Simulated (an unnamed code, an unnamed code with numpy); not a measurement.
# Band extrema and thermoelectric coefficients of Ge, part 2 of 2

Wanted: the gap, valleys, effective masses and constant-relaxation-time transport of Ge.

unnamed code; DFT r2SCAN, scalar-relativistic, plane waves, PAW; PAW set soft_1.

So far, gap on the ground-state mesh (eV): step 2 (a first look on a coarse mesh) 0.443; step 3 (relaxing cell and atoms, k-mesh 10×10×10, smearing width 0.02 eV) 0.365. The relaxed cell has a = 5.673 Å (conventional setting).

## Step 6: Locating the extrema

An extremum need not lie on a mesh point. Small steps around each candidate give slope and curvature, and a Newton step moves towards the true extremum.

input.yaml reads:

```yaml
crystal:
  lattice:
    - [0.0, 2.8364011076, 2.8364011076]
    - [2.8364011076, 0.0, 2.8364011076]
    - [2.8364011076, 2.8364011076, 0.0]
  atoms:
    - { symbol: Ge, position: [0.0, 0.0, 0.0] }
    - { symbol: Ge, position: [0.25, 0.25, 0.25] }
kpoints:
  mp_grid: { grid: [10, 10, 10] }
hamiltonian:
  xc: r2scan
  pseudopotentials: { kind: paw, paw: { folder: soft_1 } }
scf:
  occupations: { method: gaussian, width: 0.01 }
  n_extra_bands: 8
output:
  eigenvalues: true
  eigenstates:
    kpoints:
      - [0.0, 0.388888889, 0.388888889]
      - [0.0, 0.41294515, 0.41294515]
      - [0.024056261, 0.388888889, 0.41294515]
      - [0.024056261, 0.41294515, 0.388888889]
      - [0.017010345, 0.405899234, 0.42290958]
      - [-0.017010345, 0.405899234, 0.388888889]
      - [0.017010345, 0.42290958, 0.405899234]
      - [-0.017010345, 0.388888889, 0.405899234]
      - [0.034020691, 0.405899234, 0.405899234]
      - [0.0, 0.371878543, 0.405899234]
      - [0.0, 0.364832628, 0.364832628]
      - [-0.024056261, 0.388888889, 0.364832628]
      - [-0.024056261, 0.364832628, 0.388888889]
      - [-0.017010345, 0.371878543, 0.354868198]
      - [0.017010345, 0.371878543, 0.388888889]
      - [-0.017010345, 0.354868198, 0.371878543]
      - [0.017010345, 0.388888889, 0.371878543]
      - [-0.034020691, 0.371878543, 0.371878543]
      - [0.0, 0.405899234, 0.371878543]
checkpoint:
  read: start.run
  write: ck
  compress: false
  write_wavefunctions: false
  write_every: 100000
```

On the command line:

```console
$ dft run input.yaml --threads 4 --pin off --max-ram 16384MiB --backend cpu --events-out ev --progress --plain --runs-dir out
```

Numbers of over 12 decimals in the logs are rounded to 6 here.

Output:

```text
[...]
Crystal: 2 atoms, lattice volume = 45.639 Å³
Basis set: ecut = 500 eV, 1139 PW (Γ), exchange–correlation on 120×120×120 points (64 copies of the dense FFT grid, shifted against one another)
Bands: 22, of which v1, the nominal top of the filled ones, is band 14 counted from 1 (13 counted from 0)
Symmetry: 48 space group operations
[...]
k-points: 47 of 1000
[...]
SCF iter   2: F=-8605.828685 eV  HF=-8605.828685 eV  |F-HF|=7.82e-11  |Δ(HF+E_count)|=   3.21e-8  Δρ=2.64e-7  dr2=1.66e-11  dr2_τ=8.88e-13  ethr=1.00e-12  ⟨swp⟩=4.4  Hψ=3437  notcnv=0
SCF 1 converged in 2 iterations: F = -8605.828685 eV  dr2 = 1.66e-11
[...]
SCF converged after 2 iterations
Free energy (F): -8605.828685 eV
[...]
Internal energy: -8605.828685 eV  (E = F + TS)
E sigma→0 (E₀):  -8605.828685 eV
Fermi energy:    8.422852 eV
[...]
--- Band table (eV; the first three rows and the last of 47) ---
  k-point 0: bands = [... 10 lower, -4.9929, 8.2404, 8.2404, 8.2404, 8.6050, 10.9649, 10.9649, 10.9649, ... 4 higher]
  k-point 1: bands = [... 10 lower, -4.8657, 6.4166, 8.0017, 8.0017, 9.5160, 11.2856, 11.2856, 11.6254, ... 4 higher]
  k-point 2: bands = [... 10 lower, -4.4914, 4.3804, 7.5413, 7.5413, 9.3473, 11.8781, 11.8781, 13.3541, ... 4 higher]
  k-point 46: bands = [... 10 lower, -0.8471, -0.8471, 4.2922, 4.2922, 11.9252, 11.9252, 14.3762, 14.3762, ... 4 higher]
```

It took 1.2 s on 4 threads of Arm Neoverse V2, shared host; peak memory 0.42 GiB.

## Step 7: Locating the extrema

input.yaml, the sections that differ from step 6:

```yaml
output:
  eigenvalues: true
  eigenstates:
    kpoints:
      - [0.0, 0.401413006, 0.401413006]
      - [0.0, 0.40943176, 0.40943176]
      - [0.008018754, 0.401413006, 0.40943176]
      - [0.008018754, 0.40943176, 0.401413006]
      - [0.005670115, 0.407083121, 0.412753236]
      - [-0.005670115, 0.407083121, 0.401413006]
      - [0.005670115, 0.412753236, 0.407083121]
      - [-0.005670115, 0.401413006, 0.407083121]
      - [0.01134023, 0.407083121, 0.407083121]
      - [0.0, 0.395742891, 0.407083121]
      - [0.0, 0.393394252, 0.393394252]
      - [-0.008018754, 0.401413006, 0.393394252]
      - [-0.008018754, 0.393394252, 0.401413006]
      - [-0.005670115, 0.395742891, 0.390072776]
      - [0.005670115, 0.395742891, 0.401413006]
      - [-0.005670115, 0.390072776, 0.395742891]
      - [0.005670115, 0.401413006, 0.395742891]
      - [-0.01134023, 0.395742891, 0.395742891]
      - [0.0, 0.407083121, 0.395742891]
# crystal, kpoints, hamiltonian, scf, checkpoint: as in step 6
```

Output:

```text
[...]
Crystal: 2 atoms, lattice volume = 45.639 Å³
Basis set: ecut = 500 eV, 1139 PW (Γ), exchange–correlation on 120×120×120 points (64 copies of the dense FFT grid, shifted against one another)
Bands: 22, of which v1, the nominal top of the filled ones, is band 14 counted from 1 (13 counted from 0)
Symmetry: 48 space group operations
[...]
k-points: 47 of 1000
[...]
--- Band table (eV; the first three rows and the last of 47) ---
  k-point 0: bands = [... 10 lower, -4.9929, 8.2404, 8.2404, 8.2404, 8.6050, 10.9649, 10.9649, 10.9649, ... 4 higher]
  k-point 1: bands = [... 10 lower, -4.8657, 6.4166, 8.0017, 8.0017, 9.5160, 11.2856, 11.2856, 11.6254, ... 4 higher]
  k-point 2: bands = [... 10 lower, -4.4914, 4.3804, 7.5413, 7.5413, 9.3473, 11.8781, 11.8781, 13.3541, ... 4 higher]
  k-point 46: bands = [... 10 lower, -0.8471, -0.8471, 4.2922, 4.2922, 11.9252, 11.9252, 14.3762, 14.3762, ... 4 higher]
[key lines of the parts left out:]
SCF converged after 2 iterations
Free energy (F): -8605.828685 eV
Fermi energy:    8.422852 eV
```

Run time: 1.2 s. Hardware: 4 threads; peak memory 0.42 GiB.

## Step 8: Curvature at the band edges

Central differences along 13 directions give the curvature at each extremum. Two step lengths are used, which the caption names.

input.yaml, the sections that differ from step 7:

```yaml
output:
  eigenvalues: true
  eigenstates:
    kpoints:
      - [0.0, 0.0, 0.0]
      - [0.0, 0.003611418, 0.003611418]
      - [0.003611418, 0.0, 0.003611418]
      - [0.003611418, 0.003611418, 0.0]
      - [0.002553658, 0.002553658, 0.005107316]
      - [-0.002553658, 0.002553658, 0.0]
      - [0.002553658, 0.005107316, 0.002553658]
      - [-0.002553658, 0.0, 0.002553658]
      [... 204 more points cut here ...]
# crystal, kpoints, hamiltonian, scf, checkpoint: as in step 7
```

Output:

```text
[...]
Crystal: 2 atoms, lattice volume = 45.639 Å³
Basis set: ecut = 500 eV, 1139 PW (Γ), exchange–correlation on 120×120×120 points (64 copies of the dense FFT grid, shifted against one another)
Bands: 22, of which v1, the nominal top of the filled ones, is band 14 counted from 1 (13 counted from 0)
Symmetry: 48 space group operations
[...]
k-points: 47 of 1000
[...]
SCF iter   2: F=-8605.828685 eV  HF=-8605.828685 eV  |F-HF|=7.82e-11  |Δ(HF+E_count)|=   3.21e-8  Δρ=2.64e-7  dr2=1.66e-11  dr2_τ=8.88e-13  ethr=1.00e-12  ⟨swp⟩=4.4  Hψ=3437  notcnv=0
SCF 1 converged in 2 iterations: F = -8605.828685 eV  dr2 = 1.66e-11
[...]
SCF converged after 2 iterations
Free energy (F): -8605.828685 eV
[...]
Internal energy: -8605.828685 eV  (E = F + TS)
E sigma→0 (E₀):  -8605.828685 eV
Fermi energy:    8.422852 eV
[...]
--- Band table (eV; the first three rows and the last of 47) ---
  k-point 0: bands = [... 10 lower, -4.9929, 8.2404, 8.2404, 8.2404, 8.6050, 10.9649, 10.9649, 10.9649, ... 4 higher]
  k-point 1: bands = [... 10 lower, -4.8657, 6.4166, 8.0017, 8.0017, 9.5160, 11.2856, 11.2856, 11.6254, ... 4 higher]
  k-point 2: bands = [... 10 lower, -4.4914, 4.3804, 7.5413, 7.5413, 9.3473, 11.8781, 11.8781, 13.3541, ... 4 higher]
  k-point 46: bands = [... 10 lower, -0.8471, -0.8471, 4.2922, 4.2922, 11.9252, 11.9252, 14.3762, 14.3762, ... 4 higher]
```

Run time: 2.9 s. Hardware: 4 threads; peak memory 0.45 GiB.

Numbers from this step:

```yaml
gap: 0.3647 eV
least_direct_gap_at_the_extrema: 0.3647 eV
```

Principal masses from central differences at 0.008 and 0.03 1/Å; none where several bands meet, where no mass tensor could be fitted or where the gap at the point is too small for a parabola. Band extrema:

```csv
band,point,k1,k2,k3,valleys in the zone,degeneracy,E - E_VBM (eV),direct gap there (eV),m1 (m_e),m2 (m_e),m3 (m_e),DOS mass of one valley (m_e),conductivity mass (m_e),non-parabolicity (1/eV)
conduction,Γ,0,0,0,1,1,0.3647,0.3647,0.0174,0.0174,0.0174,0.0174,0.0174,2.7
conduction,L,0,0,-0.5,4,1,0.4391,1.908,0.0793,0.0793,1.66,0.218,0.116,0.5
conduction,Γ-X 0.80,0,0.4017,0.4017,6,1,0.7909,3.812,0.185,0.185,0.907,0.314,0.252,-
valence,Γ,0,0,0,1,3,0,0.3647,-,-,-,-,-,-
```

Cartesian directions of the cell. Directional masses, by row:

```csv
band,point,branch from the edge,offset from the edge (eV),m along 100 (m_e),m along 010 (m_e),m along 001 (m_e),m along 110 (m_e),m along 101 (m_e),m along 011 (m_e),m along 111 (m_e)
conduction,Γ,1,0,0.0174,0.0174,0.0174,0.0174,0.0174,0.0174,0.0174
conduction,L,1,0,0.116,0.116,0.116,0.217,0.0793,0.0793,0.0886
conduction,Γ-X 0.80,1,0,0.908,0.185,0.185,0.307,0.307,0.185,0.252
valence,Γ,1,0,0.212,0.212,0.212,1.55,1.55,1.55,0.488
valence,Γ,2,0,0.212,0.212,0.212,0.212,0.212,0.212,0.488
valence,Γ,3,0,0.0172,0.0172,0.0172,0.0162,0.0162,0.0162,0.0158
```

Band alignment, in eV, zero at the valence-band maximum:

```csv
,energy (eV)
conduction Γ,0.36
conduction L,0.44
conduction Γ-X 0.80,0.79
valence Γ,0.00
valence Γ,0.00
valence Γ,0.00
```

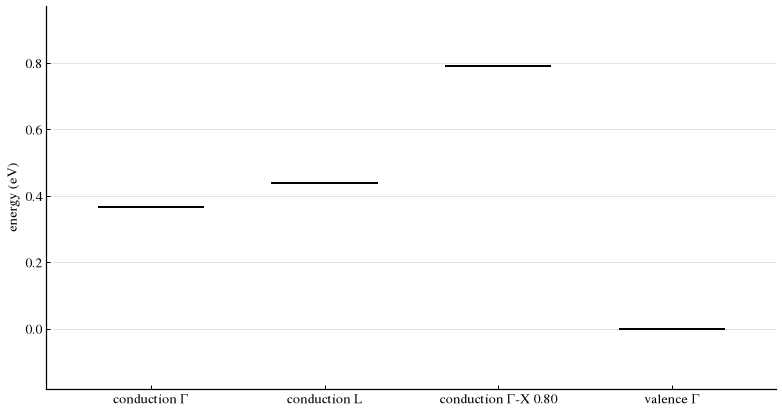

Band alignment.

The refined gap is 0.365 eV, within a few meV of the value on the ground-state mesh. The valence top is threefold here, which spin–orbit coupling would split.

## Step 9: Boltzmann transport at constant relaxation time

The bands are interpolated by star functions and summed on a fine mesh. With rigid bands and one relaxation time τ, the Seebeck coefficient is free of τ and the conductivities scale with it.

This step: DFT r2SCAN, scalar-relativistic, plane waves, PAW; PAW set soft_1 (unnamed code with numpy post-processing).

Numbers from this step:

```yaml
hole_density_of_states_mass_at_300_k: 0.689 m_e, all valleys
electron_density_of_states_mass_at_300_k: 0.0967 m_e, all valleys; rough where light
gap_used: 0.3647 eV
```

Rigid bands, constant relaxation time; rows that the mesh does not resolve are left out; x, y and z agree. Transport, by row, the first 40 of 42 rows:

```csv
T (K),"doping (cm^-3, + holes)",mu - E_VBM (eV),S x (uV/K),sigma/tau x (1/(Ω m s)),kappa_e/tau x (W/(m K s)),S² sigma/tau x (W/(m K² s)),"R_H, B along z (cm³/C)",Lorenz number (1e-8 V²/K²),conductivity mass (m_e),minority/majority carriers,mean S with tau ~ 1/DOS (uV/K)
300,-1.00e21,0.9081,-30.9,1.52e20,1.13e15,1.45e11,-0.00554,2.49,0.186,8.00e-18,2.7
300,-3.00e20,0.7024,-37,5.98e19,4.33e14,8.17e10,-0.0183,2.41,0.141,7.60e-14,-14.1
300,1.00e17,0.1283,664.7,1.01e16,9.91e10,4.47e9,88.9,3.26,0.279,8.10e-4,515.1
300,1.00e18,0.0682,471.9,1.01e17,7.22e11,2.25e10,9.01,2.38,0.279,7.90e-6,396.1
300,3.00e18,0.0384,378.7,3.06e17,2.18e12,4.38e10,2.99,2.38,0.277,8.30e-7,303.1
300,1.00e19,0.0028,280.3,1.04e18,7.43e12,8.18e10,0.875,2.38,0.271,6.30e-8,203.4
300,3.00e19,-0.0368,201.1,3.25e18,2.26e13,1.31e11,0.268,2.31,0.26,4.50e-9,125.9
300,1.00e20,-0.0965,124,1.18e19,7.07e13,1.81e11,0.0693,2,0.239,1.40e-10,87.4
300,3.00e20,-0.1929,55.6,3.61e19,2.39e14,1.11e11,0.0193,2.21,0.234,1.10e-12,40.2
300,1.00e21,-0.412,23.5,1.01e20,7.36e14,5.55e10,0.00546,2.43,0.28,6.80e-17,8.4
600,-1.00e21,0.8938,-59.4,1.50e20,2.21e15,5.28e11,-0.00552,2.46,0.188,1.40e-9,8.8
600,-3.00e20,0.6878,-81.9,5.79e19,8.22e14,3.88e11,-0.0185,2.37,0.146,2.60e-7,-27.7
600,-1.00e20,0.5494,-135.6,2.16e19,2.73e14,3.97e11,-0.0575,2.11,0.13,1.10e-5,-82.8
600,-3.00e19,0.4518,-217.8,6.93e18,8.36e13,3.29e11,-0.202,2.01,0.122,2.50e-4,-105.8
600,-1.00e19,0.384,-300.5,2.40e18,3.15e13,2.17e11,-0.633,2.18,0.118,0.0027,-132.5
600,-3.00e18,0.3191,-380.6,7.68e17,1.82e13,1.11e11,-2.05,3.95,-,0.031,-202.8
600,-1.00e18,0.2708,-377.3,3.34e17,2.47e13,4.76e10,-4.29,12.3,-,0.2,-263.7
600,-1.00e17,0.2332,-213.5,2.07e17,3.61e13,9.42e9,-4.7,29.1,-,0.83,-285.2
600,1.00e17,0.2238,-138.8,1.93e17,3.83e13,3.72e9,-4.05,33,-,0.84,-280.3
600,1.00e18,0.1863,200.6,2.01e17,3.69e13,8.10e9,0.304,30.5,-,0.2,-176.2
600,3.00e18,0.1386,399,3.74e17,2.26e13,5.95e10,1.72,10.1,-,0.032,126.4
600,1.00e19,0.0755,367,1.14e18,1.84e13,1.54e11,0.685,2.69,0.247,0.0029,273
600,3.00e19,0.0123,281.6,3.44e18,3.92e13,2.73e11,0.228,1.9,0.246,2.80e-4,219.9
600,1.00e20,-0.0708,184.5,1.17e19,1.27e14,3.98e11,0.0644,1.82,0.241,1.70e-5,142.2
600,3.00e20,-0.1825,102.6,3.48e19,4.16e14,3.66e11,0.0196,1.99,0.243,6.60e-7,73.4
600,1.00e21,-0.405,49.6,1.00e20,1.41e15,2.46e11,0.00534,2.35,0.282,2.70e-9,21.3
900,-1.00e21,0.8709,-88,1.45e20,3.19e15,1.12e12,-0.00556,2.45,0.195,1.20e-6,1.2
900,-3.00e20,0.66,-125.1,5.47e19,1.17e15,8.55e11,-0.0188,2.37,0.155,6.20e-5,-48.5
900,-1.00e20,0.5142,-187.3,2.03e19,4.07e14,7.11e11,-0.0578,2.23,0.139,0.0012,-114.4
900,-3.00e19,0.396,-266.9,6.56e18,1.73e14,4.67e11,-0.191,2.93,0.131,0.018,-174.3
900,-1.00e19,0.3133,-291.1,2.70e18,1.83e14,2.29e11,-0.438,7.53,-,0.14,-211.4
900,-3.00e18,0.2616,-212.6,1.69e18,2.48e14,7.66e10,-0.534,16.3,-,0.51,-210.1
900,-1.00e18,0.244,-154.6,1.52e18,2.71e14,3.63e10,-0.484,19.8,-,0.8,-195.5
900,-1.00e17,0.2359,-122.5,1.46e18,2.79e14,2.20e10,-0.441,21.2,-,0.98,-185.2
900,1.00e17,0.2341,-115,1.46e18,2.81e14,1.92e10,-0.43,21.4,-,0.98,-182.6
900,1.00e18,0.2261,-79.7,1.42e18,2.87e14,9.01e9,-0.372,22.5,-,0.8,-170
900,3.00e18,0.2086,2.2,1.39e18,2.92e14,7020000,-0.218,23.4,-,0.51,-136.4
900,1.00e19,0.1577,209.1,1.68e18,2.47e14,7.36e10,0.168,16.3,-,0.14,8.9
900,3.00e19,0.078,292,3.61e18,1.55e14,3.08e11,0.18,4.76,0.239,0.019,189.4
900,1.00e20,-0.0308,223.8,1.14e19,2.08e14,5.73e11,0.0608,2.02,0.247,0.0015,173.1
```

Mean of the diagonal. Seebeck coefficient against p-type doping:

```csv
p-type doping (cm^-3),300 K (μV/K),600 K (μV/K),900 K (μV/K)
1.0e17,665,-139,-115
1.0e18,472,201,-79.7
3.0e18,379,399,2.2
1.0e19,280,367,209
3.0e19,201,282,292
1.0e20,124,184,224
3.0e20,55.6,103,141
1.0e21,23.5,49.6,74.1
```

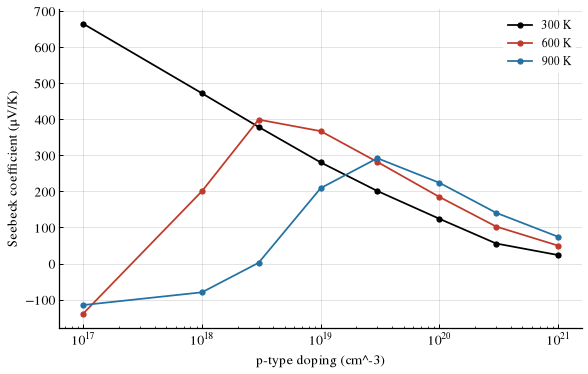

Seebeck coefficient against p-type doping.

Density of states against energy, zero at the valence-band maximum; read off at these points:

```csv
energy (eV),density of states (states/eV/cell)
-1.40,0.782
-1.20,0.572
-1.00,0.471
-0.80,0.317
-0.60,0.268
-0.40,0.207
-0.20,0.116
0.00,0.008
0.20,0
0.40,0.001
0.60,0.0860
0.80,0.116
1.00,0.344
1.20,0.592
1.40,0.792
1.50,1.01
1.56,1.10
1.60,1.08
1.80,1.27
```

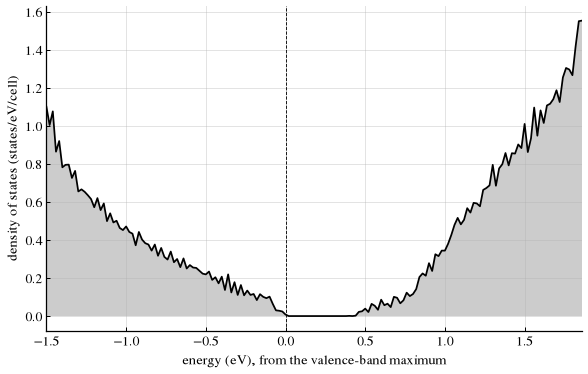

Density of states against energy.

The hot, lightly doped rows show conduction by both carriers. Its onset is set by the gap, which a semilocal level does not get right.

Settings: bands on 18×18×18 points, 1247 star functions (5 a point), sums on 108×108×108; no shift of the gap.

The thermal density-of-states mass of electrons, 0.097 mₑ, differs from 0.017 mₑ from the curvature and the valley count: further valleys within a few kT add their states.

## Step 10: Summary of results

* gap: 0.365 eV, direct
* valence-band maximum: Γ
* conduction-band minimum: Γ
* electron masses (mₑ): 0.0174, 0.0174, 0.0174
* hole masses along [100], from the top branch down (mₑ): 0.212, 0.212, 0.0172
* hole masses along [111], from the top branch down (mₑ): 0.488, 0.488, 0.0158
* Seebeck coefficient at 300 K, p-type 1e19 cm⁻³ (x, y, z): 280, 280, 280 µV/K

What this shows: Ge has a direct gap of 0.36 eV at this level, from Γ to Γ, with conductivity masses of 0.017 mₑ (from the curvature) for electrons and 0.28 mₑ (thermal average) for holes. The conduction valley is nearly isotropic. It turns non-parabolic quickly (2.7 per eV), so the mass rises with filling. A second conduction valley lies only 0.074 eV higher and fills at high doping or temperature. The valence top is 3-fold degenerate, so holes have several branches whose masses depend on direction. Spin–orbit coupling, left out here, would split a branch off, which lowers the hole density of states and the p-type Seebeck coefficient. At low doping and high temperature, carriers excited across this gap cut the Seebeck coefficient and raise the Lorenz number. In a two-band k·p picture mₑ/m* = 1 + E_P/E_g, which gives a Kane energy of 21 eV: the mass scales with the gap, so a level that opens the gap makes the electrons heavier. Between 1e17 and 1e18 cm⁻³ the Seebeck coefficient of holes falls by 193 µV/K, the (k/e) ln 10 = 198 µV/K a decade of a non-degenerate gas. At 300 K and 1e18 cm⁻³ the holes give a Lorenz number of 2.38e-8 V²/K², against 1.86e-8 for one parabolic band: non-parabolic or further bands raise it, and so does an edge that the interpolation resolves poorly, so the value is rough. Semilocal functionals usually give gaps that are too small, and light masses that are too light along with them. Spin–orbit coupling is left out, which can shift and split bands of the heavier elements. The PAW files were made for PBE, whichever functional acts on the valence electrons.

Calculation against experiment:

```
                  quantity  measured           r2SCAN
    lattice constant a (Å)     5.658   5.673 (+0.3 %)
band gap (direct gap) (eV)     0.807  0.36 (-0.44 eV)
```

Measured values from pmc:9151678 (2022) and arxiv:2109.02782 (2021).

How well it matches: The lattice constant a is off by +0.3 %: good agreement. The band gap is off by -0.44 eV: a clear miss. Local and semilocal functionals usually give gaps below the measured ones. An optical gap can lie under the band gap by the exciton's binding. Zero-point and thermal motion shift the measured gap. The grades are ours: good and fair within 0.7 and 1.5 % for the lattice constant a. For lattice constants the calculation has a static lattice, without zero-point motion or thermal expansion.

[Launcher and loader lines and one remark on files are left out of these logs.]

[Logs are printed without paths, hosts, clocks, repeated set-up lines and the standing remarks that a program may print on its own settings, such as how far it seeks lower states.]

[Hosts, paths, dates, database ids (printed as entryN), source tags and the programs' standing remarks are cut or masked in the printed files.]
